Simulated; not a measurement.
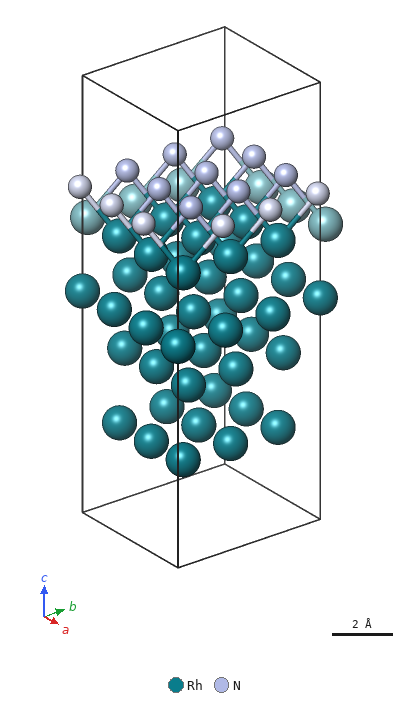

Figure 1. The starting structure (ball-and-stick view of the 3 × 3 repeat of the cell, with the vacuum cut short, seen slightly off an axis; neighbours outside the cell are drawn fainter). An atom can appear more than once, as a periodic image.

# Geometry relaxation of Rh₄N (part 1 of 3)

- system: Rh₄N (slab, 5 atoms in the cell)
- method: DFT PBEsol, scalar-relativistic, plane waves, PAW, no spin polarisation

The structure derives from an entry of the Crystallography Open Database. The input holds or restrains some coordinates. Forces given for the steps count only the free coordinates. It belongs to a series of runs on one base structure; here: N put at a bridge Rh-Rh site.

Input file
```yaml
crystal:
  lattice:
    - [2.6728587958, 0.0, 0.0]
    - [-1.3364293979, 2.3147636179, 0.0]
    - [0.0, 0.0, 25.5471402043]
  atoms:
    - { symbol: Rh, position: [0.6666666667, 0.3333333333, 0.3327182586] }
    - { symbol: Rh, position: [0.3333333333, 0.6666666667, 0.4181438698] }
    - { symbol: Rh, position: [0.0, 0.0, 0.5019294575] }
    - { symbol: Rh, position: [0.6666666667, 0.3333333333, 0.5860192842] }
    - { symbol: "N", position: [0.1666666667, -0.1666666667, 0.6509972029] }
basis:
  ecutwfc: 420
kpoints:
  mp_grid: { grid: [12, 12, 1] }
hamiltonian:
  xc: pbesol
scf:
  occupations: { method: gaussian, width: 0.1 }
output:
  forces: true
  eigenvalues: true
  write_density: true
  write_potential: true
  elf: true
  volumetric_format: npy
relax:
  adjacent_minimum: "off"
  f_tol: 0.03
  max_steps: 70
  constraints: [{ sites: [0, 1] }]
efield:
  axis: 3
  dipole_correction: true
  ramp_width: 0.04
```

Run as:
```bash
dft run input.yaml --threads 2 --pin off --max-ram 5120MiB --backend cpu --events-out ev --progress --plain --runs-dir out
```

Log
```
Engine: dft, aarch64-unknown-linux-gnu
Pseudopotentials: kind: paw
Pseudopotential: Rh, paw, valence charge 17, recommended cutoff 420 eV (normal), Rh.paw
Pseudopotential: N, paw, valence charge 5, recommended cutoff 420 eV (normal), N.paw
Functional definition: PBEsol
  exchange = pbesol_x
  correlation = pbesol_c
Crystal: 5 atoms, lattice volume = 158.061 Å³
Basis set: ecut = 420 eV, 3151 PW (Γ), exchange–correlation on 36×36×360 points (8 copies of the dense FFT grid, shifted against one another)
Bands: 44, of which v1, the nominal top of the filled ones, is band 37 counted from 1 (36 counted from 0)
Symmetry: 2 space group operations
Space group: Cm (ITA 8), of the structure as read, at distance tolerance 5.4e-5 Å
k-points: 43 of 144 (time reversal used)
Non-local potential: Rh, projectors of the file, l = 0: 3, l = 1: 2, l = 2: 2, l = 3: 1
Non-local potential: N, projectors of the file, l = 0: 2, l = 1: 2, l = 2: 1
PAW form: soft (Blöchl's): semilocal exchange-correlation on the pseudo side does not see the compensation charge
PAW frozen core: Rh, regenerated for the run's functional, and the local potential with it (the file was generated under x = pbe(κ = 0.804, μ = 0.2195149727645171), c = pbe(β = 0.06672455060314922))
PAW frozen core: N, regenerated for the run's functional, and the local potential with it (the file was generated under x = pbe(κ = 0.804, μ = 0.2195149727645171), c = pbe(β = 0.06672455060314922))
PAW one-centre angular grid: Rh, 590 points (default); XC on 64 Gauss nodes
PAW one-centre angular grid: N, 110 points (default); XC on 64 Gauss nodes
Initial density: superposition of atomic densities (neutral atoms: chi_scale 0, normalization atom), corrected by the library's trained network
Initial wavefunctions: pseudopotential atomic-orbital guess
Functional: x = pbesol(κ = 0.804, μ = 0.12345679012345678), c = pbesol(β = 0.046)
SCF iter   1: F=—  HF=-25729.209151 eV  |F-HF|=—  |Δ(HF+E_count)|=         —  Δρ=2.61e-2  dr2=1.71e1  ethr=1.77e-3  p=-0.055 e·Å  D=-6.33e-2 V/Å  ΔV_dip=1.62 eV  dr2_dipole=6.97e0  V_vac-E_F(+/−)=6.95/5.33 eV  ⟨swp⟩=9.9  Hψ=9763  notcnv=0
efield: sawtooth ramp at fractional position 0.9719 (placed from the atoms, in the widest stretch of the axis that holds none; the zero of the levels goes with the place), width 0.0400; the density the first Hamiltonian is built on has a dipole p = -0.055 e·Å; the dipole correction subtracts the counter field D = -6.33e-2 V/Å, which shifts the + side's vacuum level by +1.62 eV against the − side's; the planar-averaged density in the ramp window peaks in size at 7.6e-6 e/Å³
preconditioner: auto → LDOS  [metal: Δε(μ)=0.013 eV  Ē_g=5.928 eV  σ=0.100 eV  W_gap=0.07  n_scr=18 (ndim 8)  ℏωp=18.9 eV  f_vac=0.565  D(μ)=5.45/eV (n_scr^D=20)  β→1.0]
SCF iter   2: F=—  HF=-25729.088096 eV  |F-HF|=—  |Δ(HF+E_count)|=   1.21e-1  Δρ=1.63e-2  dr2=2.65e0  ethr=1.77e-3  p=-0.073 e·Å  D=-8.36e-2 V/Å  ΔV_dip=2.14 eV  dr2_dipole=8.84e-1  V_vac-E_F(+/−)=7.34/5.21 eV  ⟨swp⟩=2.2  Hψ=2630  notcnv=0  defer=36
SCF iter   3: F=—  HF=-25729.050800 eV  |F-HF|=—  |Δ(HF+E_count)|=   3.73e-2  Δρ=2.39e-3  dr2=4.55e-2  ethr=1.77e-3  p=-0.072 e·Å  D=-8.20e-2 V/Å  ΔV_dip=2.09 eV  dr2_dipole=1.44e-2  V_vac-E_F(+/−)=7.35/5.25 eV  ⟨swp⟩=2.0  Hψ=2087  notcnv=0  defer=36
SCF iter   4: F=—  HF=-25729.052493 eV  |F-HF|=—  |Δ(HF+E_count)|=   1.69e-3  Δρ=8.23e-4  dr2=2.85e-3  ethr=6.23e-5  p=-0.072 e·Å  D=-8.26e-2 V/Å  ΔV_dip=2.11 eV  dr2_dipole=1.69e-4  V_vac-E_F(+/−)=7.37/5.26 eV  ⟨swp⟩=2.0  Hψ=2547  notcnv=0  defer=36
SCF iter   5: F=—  HF=-25729.052736 eV  |F-HF|=—  |Δ(HF+E_count)|=   2.43e-4  Δρ=3.36e-4  dr2=6.80e-4  ethr=3.90e-6  p=-0.072 e·Å  D=-8.24e-2 V/Å  ΔV_dip=2.11 eV  dr2_dipole=1.52e-4  V_vac-E_F(+/−)=7.38/5.27 eV  ⟨swp⟩=1.9  Hψ=2541  notcnv=0  defer=36
SCF iter   6: F=—  HF=-25729.052768 eV  |F-HF|=—  |Δ(HF+E_count)|=   3.17e-5  Δρ=1.22e-4  dr2=8.10e-5  ethr=9.32e-7  p=-0.072 e·Å  D=-8.27e-2 V/Å  ΔV_dip=2.11 eV  dr2_dipole=3.28e-5  V_vac-E_F(+/−)=7.38/5.27 eV  ⟨swp⟩=2.0  Hψ=2401  notcnv=0  defer=36
SCF iter   7: F=-25729.052779 eV  HF=-25729.052780 eV  |F-HF|=3.78e-7  |Δ(HF+E_count)|=   1.17e-5  Δρ=4.27e-5  dr2=5.89e-6  ethr=3.08e-8  p=-0.072 e·Å  D=-8.27e-2 V/Å  ΔV_dip=2.11 eV  dr2_dipole=1.99e-6  V_vac-E_F(+/−)=7.38/5.27 eV  ⟨swp⟩=21.5  Hψ=20475  notcnv=0
SCF 1 converged in 7 iterations: F = -25729.052779 eV  dr2 = 5.89e-6
  greatest PAW one-centre occupation: 1.000 electrons in one spin orbital (limit 2), on the Rh atom at site 2 (counted from 0), in its partial waves of l = 0
relax step   1: F+E_penalty+E_count = -25729.05277933 eV  Δ(F+E_penalty+E_count) = +0.000e0 eV  max|allowed force component| = 3.640e0 eV/Å  Δτ_max = 0.0000 Å  (7 SCF iters, dr2 threshold 2.25e-5 eV, accepted)
Initial density: handed on by an earlier stage of this run
Initial wavefunctions: those handed on with the density
iter 1 solved again at ethr=1.40e-3 eV; its pass at ethr=3.10e-3 eV (dr2=1.03e0 eV) is discarded
SCF iter   1: F=—  HF=-25729.638265 eV  |F-HF|=—  |Δ(HF+E_count)|=         —  Δρ=2.45e-2  dr2=1.03e0  ethr=1.40e-3  p=-0.072 e·Å  D=-8.27e-2 V/Å  ΔV_dip=2.11 eV  dr2_dipole=1.96e-3  V_vac-E_F(+/−)=7.35/5.24 eV  ⟨swp⟩=1.7  Hψ=7609  notcnv=0  defer=30
efield: sawtooth ramp at fractional position 0.9719 (handed on by an earlier solve), width 0.0400; the density the first Hamiltonian is built on has a dipole p = -0.072 e·Å; the dipole correction subtracts the counter field D = -8.27e-2 V/Å, which shifts the + side's vacuum level by +2.11 eV against the − side's; the planar-averaged density in the ramp window peaks in size at 3.3e-6 e/Å³
preconditioner: auto → LDOS  [metal: Δε(μ)=0.009 eV  Ē_g=6.024 eV  σ=0.100 eV  W_gap=0.05  n_scr=18 (ndim 8)  ℏωp=18.9 eV  f_vac=0.565  D(μ)=6.84/eV (n_scr^D=52)  β→1.0]
SCF iter   2: F=—  HF=-25729.570295 eV  |F-HF|=—  |Δ(HF+E_count)|=   6.80e-2  Δρ=1.36e-2  dr2=2.42e-1  ethr=1.40e-3  p=-0.072 e·Å  D=-8.24e-2 V/Å  ΔV_dip=2.11 eV  dr2_dipole=7.58e-3  V_vac-E_F(+/−)=7.36/5.25 eV  ⟨swp⟩=2.4  Hψ=3110  notcnv=0  defer=30
SCF iter   3: F=—  HF=-25729.544632 eV  |F-HF|=—  |Δ(HF+E_count)|=   2.57e-2  Δρ=3.07e-3  dr2=2.45e-2  ethr=3.31e-4  p=-0.069 e·Å  D=-7.91e-2 V/Å  ΔV_dip=2.02 eV  dr2_dipole=6.73e-5  V_vac-E_F(+/−)=7.28/5.26 eV  ⟨swp⟩=2.1  Hψ=3136  notcnv=0  defer=30
SCF iter   4: F=—  HF=-25729.543462 eV  |F-HF|=—  |Δ(HF+E_count)|=   1.17e-3  Δρ=1.09e-3  dr2=5.45e-3  ethr=3.35e-5  p=-0.069 e·Å  D=-7.85e-2 V/Å  ΔV_dip=2.01 eV  dr2_dipole=7.61e-4  V_vac-E_F(+/−)=7.26/5.26 eV  ⟨swp⟩=2.0  Hψ=2862  notcnv=0  defer=30
SCF iter   5: F=—  HF=-25729.543315 eV  |F-HF|=—  |Δ(HF+E_count)|=   1.47e-4  Δρ=5.96e-4  dr2=1.45e-3  ethr=7.47e-6  p=-0.069 e·Å  D=-7.84e-2 V/Å  ΔV_dip=2.00 eV  dr2_dipole=3.62e-4  V_vac-E_F(+/−)=7.26/5.26 eV  ⟨swp⟩=1.3  Hψ=1964  notcnv=0  defer=30
SCF iter   6: F=—  HF=-25729.543504 eV  |F-HF|=—  |Δ(HF+E_count)|=   1.90e-4  Δρ=2.81e-4  dr2=2.52e-4  ethr=1.98e-6  p=-0.068 e·Å  D=-7.82e-2 V/Å  ΔV_dip=2.00 eV  dr2_dipole=2.43e-5  V_vac-E_F(+/−)=7.26/5.26 eV  ⟨swp⟩=1.3  Hψ=2081  notcnv=0  defer=30
SCF iter   7: F=-25729.543524 eV  HF=-25729.543533 eV  |F-HF|=8.93e-6  |Δ(HF+E_count)|=   2.84e-5  Δρ=7.18e-5  dr2=1.34e-5  ethr=1.37e-7  p=-0.068 e·Å  D=-7.82e-2 V/Å  ΔV_dip=2.00 eV  dr2_dipole=2.48e-7  V_vac-E_F(+/−)=7.25/5.26 eV  ⟨swp⟩=19.8  Hψ=21271  notcnv=0
SCF 2 converged in 7 iterations: F = -25729.543524 eV  dr2 = 1.34e-5
  greatest PAW one-centre occupation: 1.000 electrons in one spin orbital (limit 2), on the Rh atom at site 3 (counted from 0), in its partial waves of l = 0
relax step   2: F+E_penalty+E_count = -25729.54352380 eV  Δ(F+E_penalty+E_count) = -4.907e-1 eV  max|allowed force component| = 1.691e0 eV/Å  Δτ_max = 0.1896 Å  (7 SCF iters, dr2 threshold 1.00e-4 eV, accepted)
iter 1 solved again at ethr=1.21e-3 eV; its pass at ethr=3.10e-3 eV (dr2=8.84e-1 eV) is discarded
SCF iter   1: F=—  HF=-25729.811866 eV  |F-HF|=—  |Δ(HF+E_count)|=         —  Δρ=2.27e-2  dr2=8.18e-1  ethr=1.21e-3  p=-0.068 e·Å  D=-7.82e-2 V/Å  ΔV_dip=2.00 eV  dr2_dipole=7.07e-5  V_vac-E_F(+/−)=7.25/5.25 eV  ⟨swp⟩=1.6  Hψ=7020  notcnv=0  defer=28
efield: sawtooth ramp at fractional position 0.9719 (handed on by an earlier solve), width 0.0400; the density the first Hamiltonian is built on has a dipole p = -0.068 e·Å; the dipole correction subtracts the counter field D = -7.82e-2 V/Å, which shifts the + side's vacuum level by +2.00 eV against the − side's; the planar-averaged density in the ramp window peaks in size at 5.1e-6 e/Å³
preconditioner: auto → LDOS  [metal: Δε(μ)=0.006 eV  Ē_g=6.331 eV  σ=0.100 eV  W_gap=0.03  n_scr=18 (ndim 8)  ℏωp=18.9 eV  f_vac=0.572  D(μ)=8.07/eV (n_scr^D=90)  β→1.0]
SCF iter   2: F=—  HF=-25729.716997 eV  |F-HF|=—  |Δ(HF+E_count)|=   9.49e-2  Δρ=8.16e-3  dr2=8.13e-2  ethr=1.12e-3  p=-0.057 e·Å  D=-6.53e-2 V/Å  ΔV_dip=1.67 eV  dr2_dipole=1.65e-2  V_vac-E_F(+/−)=6.93/5.26 eV  ⟨swp⟩=2.3  Hψ=3053  notcnv=0  defer=28
SCF iter   3: F=—  HF=-25729.722215 eV  |F-HF|=—  |Δ(HF+E_count)|=   5.22e-3  Δρ=3.86e-3  dr2=4.39e-2  ethr=1.11e-4  p=-0.053 e·Å  D=-6.10e-2 V/Å  ΔV_dip=1.56 eV  dr2_dipole=2.53e-3  V_vac-E_F(+/−)=6.83/5.27 eV  ⟨swp⟩=2.0  Hψ=3106  notcnv=0  defer=28
SCF iter   4: F=—  HF=-25729.718973 eV  |F-HF|=—  |Δ(HF+E_count)|=   3.24e-3  Δρ=1.76e-3  dr2=9.67e-3  ethr=6.02e-5  p=-0.052 e·Å  D=-5.92e-2 V/Å  ΔV_dip=1.51 eV  dr2_dipole=8.54e-4  V_vac-E_F(+/−)=6.79/5.28 eV  ⟨swp⟩=2.0  Hψ=2840  notcnv=0  defer=28
SCF iter   5: F=—  HF=-25729.718047 eV  |F-HF|=—  |Δ(HF+E_count)|=   9.26e-4  Δρ=8.25e-4  dr2=2.42e-3  ethr=1.32e-5  p=-0.052 e·Å  D=-5.91e-2 V/Å  ΔV_dip=1.51 eV  dr2_dipole=5.19e-4  V_vac-E_F(+/−)=6.78/5.27 eV  ⟨swp⟩=3.3  Hψ=3425  notcnv=0  defer=28
SCF iter   6: F=—  HF=-25729.718237 eV  |F-HF|=—  |Δ(HF+E_count)|=   1.90e-4  Δρ=3.24e-4  dr2=3.84e-4  ethr=3.32e-6  p=-0.051 e·Å  D=-5.88e-2 V/Å  ΔV_dip=1.50 eV  dr2_dipole=1.18e-5  V_vac-E_F(+/−)=6.77/5.27 eV  ⟨swp⟩=2.2  Hψ=2515  notcnv=0  defer=28
SCF iter   7: F=-25729.718248 eV  HF=-25729.718252 eV  |F-HF|=4.21e-6  |Δ(HF+E_count)|=   1.55e-5  Δρ=5.18e-5  dr2=8.73e-6  ethr=1.37e-7  p=-0.051 e·Å  D=-5.87e-2 V/Å  ΔV_dip=1.50 eV  dr2_dipole=3.06e-6  V_vac-E_F(+/−)=6.77/5.27 eV  ⟨swp⟩=20.6  Hψ=21669  notcnv=0
SCF 3 converged in 7 iterations: F = -25729.718248 eV  dr2 = 8.73e-6
relax step   3: F+E_penalty+E_count = -25729.71824809 eV  Δ(F+E_penalty+E_count) = -1.747e-1 eV  max|allowed force component| = 9.647e-1 eV/Å  Δτ_max = 0.1947 Å  (7 SCF iters, dr2 threshold 1.00e-4 eV, accepted)
SCF iter   1: F=—  HF=-25730.321035 eV  |F-HF|=—  |Δ(HF+E_count)|=         —  Δρ=2.50e-2  dr2=2.66e0  ethr=3.10e-3  p=-0.051 e·Å  D=-5.87e-2 V/Å  ΔV_dip=1.50 eV  dr2_dipole=9.54e-1  V_vac-E_F(+/−)=6.82/5.32 eV  ⟨swp⟩=4.9  Hψ=5124  notcnv=0  defer=12
efield: sawtooth ramp at fractional position 0.9719 (handed on by an earlier solve), width 0.0400; the density the first Hamiltonian is built on has a dipole p = -0.051 e·Å; the dipole correction subtracts the counter field D = -5.87e-2 V/Å, which shifts the + side's vacuum level by +1.50 eV against the − side's; the planar-averaged density in the ramp window peaks in size at 7.7e-6 e/Å³
preconditioner: auto → LDOS  [metal: Δε(μ)=0.013 eV  Ē_g=6.456 eV  σ=0.100 eV  W_gap=0.07  n_scr=18 (ndim 8)  ℏωp=18.9 eV  f_vac=0.575  D(μ)=7.07/eV (n_scr^D=64)  β→1.0]
SCF iter   2: F=—  HF=-25730.217282 eV  |F-HF|=—  |Δ(HF+E_count)|=   1.04e-1  Δρ=8.43e-3  dr2=8.42e-2  ethr=3.10e-3  p=-0.057 e·Å  D=-6.58e-2 V/Å  ΔV_dip=1.68 eV  dr2_dipole=1.48e-2  V_vac-E_F(+/−)=6.97/5.29 eV  ⟨swp⟩=2.0  Hψ=3079  notcnv=0  defer=29
SCF iter   3: F=—  HF=-25730.208927 eV  |F-HF|=—  |Δ(HF+E_count)|=   8.35e-3  Δρ=3.88e-3  dr2=4.50e-2  ethr=1.15e-4  p=-0.058 e·Å  D=-6.70e-2 V/Å  ΔV_dip=1.71 eV  dr2_dipole=1.30e-2  V_vac-E_F(+/−)=6.98/5.27 eV  ⟨swp⟩=2.3  Hψ=3407  notcnv=0  defer=29
SCF iter   4: F=—  HF=-25730.204566 eV  |F-HF|=—  |Δ(HF+E_count)|=   4.36e-3  Δρ=1.06e-3  dr2=2.27e-3  ethr=6.17e-5  p=-0.059 e·Å  D=-6.72e-2 V/Å  ΔV_dip=1.72 eV  dr2_dipole=2.71e-4  V_vac-E_F(+/−)=6.99/5.27 eV  ⟨swp⟩=2.0  Hψ=2825  notcnv=0  defer=29
SCF iter   5: F=—  HF=-25730.204301 eV  |F-HF|=—  |Δ(HF+E_count)|=   2.65e-4  Δρ=2.43e-4  dr2=3.28e-4  ethr=3.11e-6  p=-0.059 e·Å  D=-6.73e-2 V/Å  ΔV_dip=1.72 eV  dr2_dipole=5.75e-5  V_vac-E_F(+/−)=6.98/5.26 eV  ⟨swp⟩=2.9  Hψ=3446  notcnv=0  defer=29
SCF iter   6: F=-25730.204210 eV  HF=-25730.204308 eV  |F-HF|=9.80e-5  |Δ(HF+E_count)|=   6.84e-6  Δρ=9.60e-5  dr2=8.93e-5  ethr=1.37e-7  p=-0.059 e·Å  D=-6.72e-2 V/Å  ΔV_dip=1.72 eV  dr2_dipole=2.04e-5  V_vac-E_F(+/−)=6.98/5.26 eV  ⟨swp⟩=20.4  Hψ=21312  notcnv=0
SCF 4 converged in 6 iterations: F = -25730.204210 eV  dr2 = 8.93e-5
relax step   4: F+E_penalty+E_count = -25730.20421001 eV  Δ(F+E_penalty+E_count) = -4.860e-1 eV  max|allowed force component| = 1.878e0 eV/Å  Δτ_max = 0.1951 Å  (6 SCF iters, dr2 threshold 1.00e-4 eV, accepted)
```

Time and hardware: the PBEsol relaxation behind this (5 atoms in its input) took 2.5 min of wall time on 2 threads of Arm Neoverse V1, with a peak memory of 0.52 GiB. The host was shared with other jobs. The program was a development build.
